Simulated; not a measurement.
# TlBr: zone-centre modes as displacements

TlBr in the orthorhombic space group Cmcm. Drawn are two of the zone-centre modes. The arrows give direction and relative size of each atom's displacement. Modes computed with LDA by linear response (a plane-wave cutoff of 420 eV and 8 × 8 × 6 k-points), at the computed lattice constants.

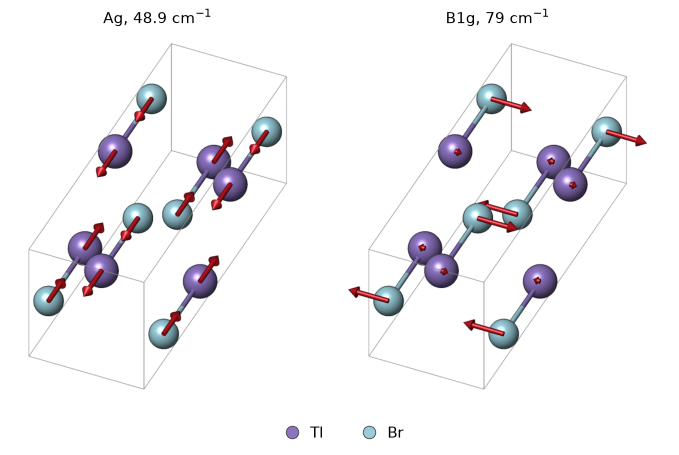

The Ag mode at 48.9 cm⁻¹: Tl has 76 % of the kinetic energy. It absorbs no infrared light. The B1g mode at 79 cm⁻¹: Br has 93 % of the kinetic energy. It absorbs no infrared light.

This is not the usual form of TlBr, which has the space group Pm3̄m.

Cost of the run (DFPT phonons, LDA, TlBr, 4 atoms, k-mesh 8×8×6, cutoff 420 eV): 3.9 min of wall time on 2 threads of Intel Xeon 6975P-C (Granite Rapids), shared host.
